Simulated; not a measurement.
# From density of states to photoemission: LuPt₃

LuPt₃ (space group Pm3̄m, No. 221), a = 4.027 Å. An LDA calculation by the program (a plane-wave cutoff of 420 eV and 8 × 8 × 8 k-points); the density of states was taken on 12 × 12 × 12 k-points. Each shell's density of states is weighted with its atomic cross section and its angular factor (unpolarised light, analyser at 45°) and broadened (Gaussian of 0.15 eV, Lorentzian of 0.05 eV growing by 0.03 eV per eV of depth).

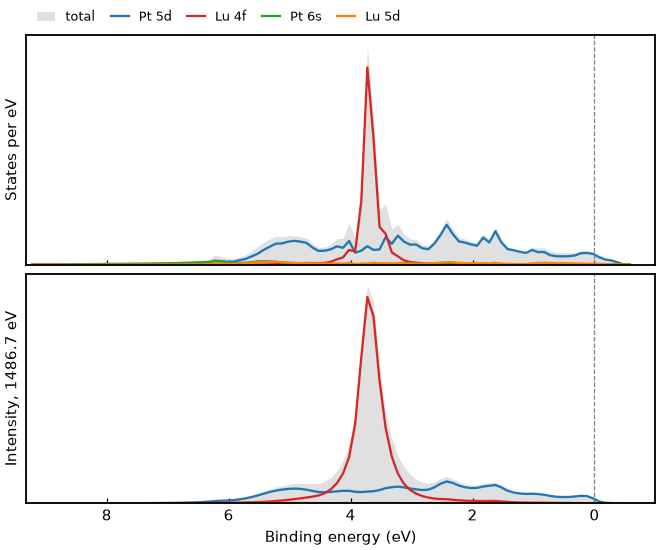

Of the filled states in the plot 29 % are Lu 4f, but they give 59 % of the intensity that these states yield at 1486.7 eV, since their cross section per electron is the larger one. In the plot the spectrum peaks at 2.4 eV (Pt 5d, 82 %) and 3.7 eV (Lu 4f, 94 %).

Kohn–Sham levels stand in for ionisation energies here, which is an approximation. LDA puts filled localised shells such as Lu 4f too close to the Fermi level. Spin–orbit coupling is left out; it splits the Lu 4f level in two, over 1 eV apart. LDA also puts this level too high.

The run (SCF, states at listed k-points, bands and DOS, LDA, LuPt3, 4 atoms, k-mesh 8×8×8, cutoff 420 eV, dense mesh 12×12×12) took 5.8 s on 4 threads of Intel Xeon Platinum 8488C (Sapphire Rapids), shared host.
